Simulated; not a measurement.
# La_Th in ThBr4 (I4_1/amd), charge −1, part 2 of 2

How does the lattice of ThBr4 (I4_1/amd) respond to La_Th at charge −1, and which states lie at the filling edge? The model is a cell of 80 host atoms with 1 Th taken out and 1 La put in.

Plane-wave PAW DFT, PBEsol; relaxation and single points of a defect supercell at fixed charge in a uniform background.

So far: Set-up; Geometry, PBEsol.

### 3. Levels and charges at this geometry

Level of this step: plane-wave PAW DFT, PBEsol; single point of a supercell at fixed charge in a uniform background; PAW set soft_1.

The energy is taken again at one point at (¼, ¼, ¼), on the same structure. This run also reports how far each state near the gap is spread.

The sampling is now one point at (¼, ¼, ¼).

The input, qm1.semi/input.yaml:

```yaml
crystal:
  checkpoint: "../qm1.relax.run"
  host: checkpoint
total_charge: -1
basis:
  ecutwfc: 420
  xc_grid: 2
hamiltonian:
  xc: pbesol
  pseudopotentials: { kind: paw, paw: { folder: soft_1 }, xc_functional: pbe }
kpoints:
  mp_grid: { grid: [1, 1, 1], shift: [0.25, 0.25, 0.25] }
scf:
  occupations: { method: fixed }
  max_iter: 100
output:
  forces: true
  charged_corrections:
    epsilon: [4.85, 4.85, 4.38]
    static_epsilon: [12.45, 12.45, 7.43]
    defect_position: [0.5, 0.5, 0.5]
  eigenvalues: true
  eigenstates: { localisation: true }
  populations: true
checkpoint:
  read: "../qm1.relax.run"
  write: "../qm1.semi.run"
  compress: false
  write_wavefunctions: false
  write_every: 100000
```

On the command line:

```console
dft run input.yaml --threads 4 --pin off --max-ram 17899MiB --backend cpu --events-out ev --progress --plain --runs-dir out
```

Numbers of over 12 decimals in the logs are rounded to 6 here.

Log:

```text
[...]
crystal.checkpoint: the structure is that of <dir>, a `relax` run, at its step 5: its result, under pbesol at a charge of -1 e; 80 atoms read, 0 with a starting moment; crystal.structure_sha256 for this input is
Th: projections on atomic orbitals take those of the free atom [Xe 4f14 5d10] 5f0 6s2 6p6 6d2 7s2, of charge +0.00 (hamiltonian.pseudopotentials.projection_atoms); [...]
La: projections on atomic orbitals take those of the free atom [Kr 4d10] 4f0 5s2 5p6 5d1 6s2, of charge +0.00 (hamiltonian.pseudopotentials.projection_atoms); the dataset's partial waves leave at most 1.9e-5 of an orbital's norm unspanned inside its sphere
[...]
Crystal: 80 atoms, lattice volume = 2517.505 Å³
Basis set: ecut = 420 eV, 49135 PW (Γ), exchange–correlation on 200×200×200 points (8 copies of the dense FFT grid, shifted against one another)
Bands: 400, of which v1, the nominal top of the filled ones, is band 320 counted from 1 (319 counted from 0)
Symmetry: 1 space group operations
[...]
k-points: 1
[...]
iter 1 solved again at ethr=4.20e-7 eV; its pass at ethr=3.10e-3 eV (dr2=2.69e-3 eV) is discarded
[...]
SCF iter   6: F=-377353.599720 eV  HF=-377353.599720 eV  |F-HF|=3.07e-8  |Δ(HF+E_count)|=   2.41e-7  Δρ=8.26e-7  dr2=3.79e-8  ethr=1.56e-11  ⟨swp⟩=14.0  Hψ=2136  notcnv=0
SCF 1 converged in 6 iterations: F = -377353.599720 eV  dr2 = 3.79e-8
[...]
SCF converged after 6 iterations
Free energy (F): -377353.599720 eV
[...]
Internal energy: -377353.599720 eV  (E = F + TS)
E sigma→0 (E₀):  -377353.599720 eV
Fermi energy:    4.338188 eV
[...]
--- Forces (eV/Å), atoms counted from 1 ---
  atom   1  Th    -0.01014519     0.00098793    -0.00074326
  atom   2  Th     0.00119146    -0.00286877    -0.00036898
  [... 6 atoms left out ...]
  atom   9  Br     0.00015955    -0.00838728     0.01283446
  atom  10  Br     0.01764550     0.00088451     0.00969739
  [... 3 atoms left out ...]
  atom  14  Br    -0.01760546     0.00010248     0.00946319
  [... 33 atoms left out ...]
  atom  48  Br    -0.01023030     0.00144394    -0.01284512
  [... 4 atoms left out ...]
  atom  53  Br    -0.00062562     0.00934418     0.01170574
  [... 13 atoms left out ...]
  atom  67  Br    -0.00112777     0.01925984    -0.00968651
  [... 4 atoms left out ...]
  atom  72  La    -0.00004185    -0.00046997     0.00012347
  [... 2 atoms left out ...]
  atom  75  Br     0.00948982    -0.00066830    -0.01317983
  atom  76  Br     0.00067914    -0.01799825    -0.00980059
  [... 4 atoms left out ...]
  max |Σ_I F_I| component: 8.94e-7 eV/Å
[...]
F Makov-Payne    = n/a  (the rows are of the electrons' constant alone; dft place-levels tells what screens the charge)
[...]
--- Band table (eV) ---
[...]
--- Löwdin populations: 80 sites ---
  site symbol       q [e]
     0     Th     11.5084
     1     Th     11.5064
  [... 6 atoms left out ...]
     8     Br      7.1390
     9     Br      7.1262
  [... 3 atoms left out ...]
    13     Br      7.1263
  [... 33 atoms left out ...]
    47     Br      7.1391
  [... 4 atoms left out ...]
    52     Br      7.1391
  [... 13 atoms left out ...]
    66     Br      7.1261
  [... 4 atoms left out ...]
    71     La     10.5259
  [... 2 atoms left out ...]
    74     Br      7.1391
    75     Br      7.1265
  [... 4 atoms left out ...]
  spilling = 0.003137 (of n_electrons = 640.000000)
```

The job ended after 96 s (4 threads of Arm Neoverse V2, shared host; peak memory 5 GiB).

In the SCF lines HF is the Harris–Foulkes energy and dr2 the Hartree energy of the density residual, in eV; the loop may stop once dr2 is under the threshold and the program's other checks hold. Hψ counts applications of the Hamiltonian.

Under PBEsol at one point at (¼, ¼, ¼) the largest force component on this structure is 0.02 eV/Å.

From eigenstates.tsv, first k-point; energies on the run's zero. The participation number counts the atoms that a state is spread over, of 80; bands count from 0.

```csv
spin,band,energy (eV),occupation,participation,largest share on,share
both,314,4.138,2.00,54.3,Br9,0.04
both,315,4.212,2.00,19.6,Br9,0.09
both,316,4.281,2.00,45.4,Br37,0.04
both,317,4.305,2.00,50.4,Br16,0.04
both,318,4.318,2.00,37.4,Br9,0.06
both,319,4.338,2.00,36.8,Br67,0.06
both,320,7.543,0.00,18.0,Th41,0.09
both,321,7.544,0.00,10.9,Th12,0.25
both,322,7.549,0.00,18.3,Th12,0.10
both,323,7.567,0.00,19.2,Th11,0.09
both,324,7.585,0.00,15.0,Th12,0.11
```

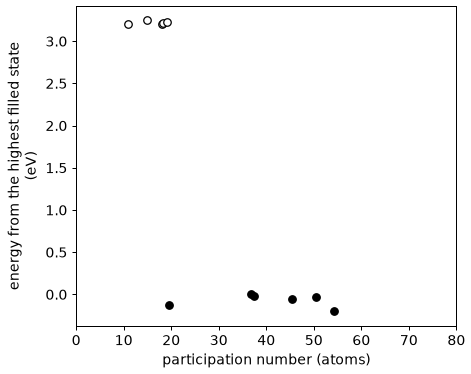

States next to the filling edge at the first k-point: energy against spread. Filled marks are occupied, open marks empty.

Under PBEsol at one point at (¼, ¼, ¼), the highest filled state is spread over 37 of 80 atoms, and the lowest empty one, 3.21 eV above it, is spread over 18 of 80 atoms.

Löwdin populations of the atoms near the centre, and their excess over far atoms of the same element, which can also hold differences between inequivalent host sites (the log counts sites from 0):

```csv
atom,distance from the centre (Å),electrons,excess
La72,0.01,10.526,-
Br9,2.92,7.139,0.033
Br48,2.93,7.139,0.033
Br75,2.93,7.139,0.033
Br53,2.93,7.139,0.033
Br10,3.14,7.126,0.020
Br14,3.14,7.126,0.020
Br67,3.15,7.126,0.020
```

From the caveats of place-levels on the PBEsol run of this state at one point at (¼, ¼, ¼), each cut to its opening words:

- charge −1: how wide its charge is, is not read beside other atoms or cores, and a band state would take no correction
- charge −1: its displacements don't fall off away from the defect: farther atoms stand 0.012 Å off the host's places

### 4. What came out

| Property | Result |
| --- | --- |
| charge | −1 |
| total moment | none, the run has no spin polarisation |
| energy gained in the first finished relaxation of this state as set up | 0.85 eV, from the randomly displaced start |
| largest displacement from the ideal sites | 0.09 Å |
| neighbours of La72 | Br 2.93, Br 2.93, Br 2.93, Br 2.93, Br 3.15, Br 3.15, Br 3.15, Br 3.15 Å |
| correction by place-levels, image charge and alignment (PBEsol) | 0.16 eV |
| move of La72 off its site | 0.00 Å |
| highest filled state at the first k-point | spread over 37 of 80 atoms |
| lowest empty state at the first k-point | 3.21 eV above it, spread over 18 of 80 atoms |

In words: At charge −1 the cell relaxes by 0.85 eV from its start (a figure that depends in part on that start) in its first finished relaxation; after the last one (PBEsol) atoms stand up to 0.09 Å from the ideal sites; at the first k-point the highest filled state is spread over 37 of 80 atoms and the lowest empty one lies 3.21 eV above it. place-levels (PBEsol) holds charge −1 at 0 μB, and puts (0/−1) at 0.00 eV (with band filling) above the valence top, with a gap of 2.91 eV. The energy fell by 0.845 eV from the randomly displaced start; against the sites as typed, Br76 ends farthest off, by 0.09 Å, once the mean shift is taken out. Limits: one k-point off the zone centre stands for the whole zone; PBEsol makes the gap too small and tends to spread out bound carriers; spin–orbit coupling, which can matter with heavy atoms, is left out.

[Logs are printed without paths, hosts, clocks, repeated set-up lines and the standing remarks that a program may print on its own settings, such as how far it seeks lower states.]

[Hosts, paths, dates, database ids (printed as entryN), source tags and the programs' standing remarks are cut or masked in the printed files.]

[A defect's name tells the site on which it was built; relaxed atoms can leave that site.]

[For some hosts the program warned that the k-mesh of the response run may be too coarse for force constants and the static dielectric constant; such warnings are not shown here.]
